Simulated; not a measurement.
# InAs (F-43m): energy less the reference against strain, fitted and tested on a withheld row

The database entry behind the starting cell differs from later determinations by our own check (about 0.4 % short), so it need not match the best structure at ambient conditions.

System: InAs (F-43m), 1 As and 1 In in the cell. From the study “InAs (F-43m) under biaxial strain in the (001) plane”.

Method: DFT LDA, scalar-relativistic, plane waves, PAW; PAW set soft_1. Settings shared by all rows: cutoff 420 eV, 12×12×12 k-mesh, Gaussian occupations. The PAW files were made for PBE; the program adapts parts of them to the functional of the run, but their partial waves stay those of PBE, an approximation that was not tested in this session. Only the zone centre was solved, so an instability at another wavevector cannot show here. The k mesh is shifted off Γ, so the gap on the mesh misses a band edge that lies there. The shift also lowers the symmetry that the program can use, which splits degenerate modes slightly; labels are left out.

Stress is positive in compression; energies are extrapolated to zero smearing, and E0 is that at rest; the edges not held and the atoms are relaxed in each cell; all runs use 12×12×12 k points and Gaussian smearing of 0.015 eV.

Results; the value marked ? is withheld:

```csv
strain (%),energy less the reference (meV/atom)
-4,23.33
-3,12.84
-2,5.58
-1,1.37
0,0.00
1,?
2,5.08
3,11.17
4,19.40
```

Choose a law, fit it, and give the withheld energy less the reference (strain = 1 %).

**Law.** Counted from rest, the energy starts with the square of the strain, and a cubic term holds the first anharmonic part. In symbols, E = c2 x² + c3 x³, x in %, with energy less the reference in meV/atom.

**Fit.** Least squares on 7 rows gives c2 = 1.3349 and c3 = -0.030744.

```csv
strain (%),computed,fit,computed − fit
-4,23.33,23.326,0.004
-3,12.84,12.844,-0.004
-2,5.58,5.586,-0.006
-1,1.37,1.366,0.004
2,5.08,5.094,-0.014
3,11.17,11.184,-0.014
4,19.40,19.391,0.009
```

The cubic term is negative, so stretching costs less than compression of the same size.

**Prediction.** At strain = 1 % the law predicts 1.304 meV/atom. The computed value is 1.30 meV/atom, within one unit of its last digit of the prediction. The row lies between fitted rows, so this is an interpolation. The miss is of the size of the rounding of the printed values.

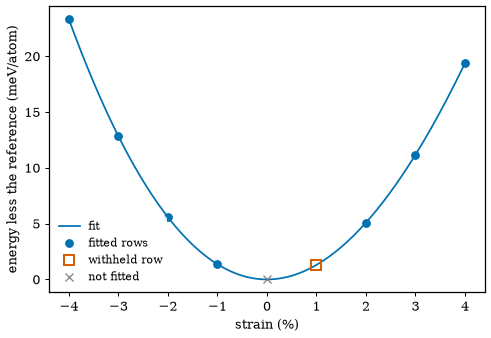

The rows, the fitted law and the withheld row.

Measured cost of this study's runs, whether or not they are used above (LDA, InAs, 2 atoms, k-mesh 12×12×12, cutoff 420 eV), all on 4 threads of Arm Neoverse V1, shared host:

| run | runs | wall time |
| --- | --- | --- |
| cell relaxation | 10 | 8.9 to 54 s each |
| DFPT phonons | 9 | 41 s to 1.9 min each |

[Logs are printed without paths, hosts, clocks, repeated set-up lines and the standing remarks that a program may print on its own settings, such as how far it seeks lower states.]

[Hosts, paths, dates, database ids (printed as entryN), source tags and the programs' standing remarks are cut or masked in the printed files.]
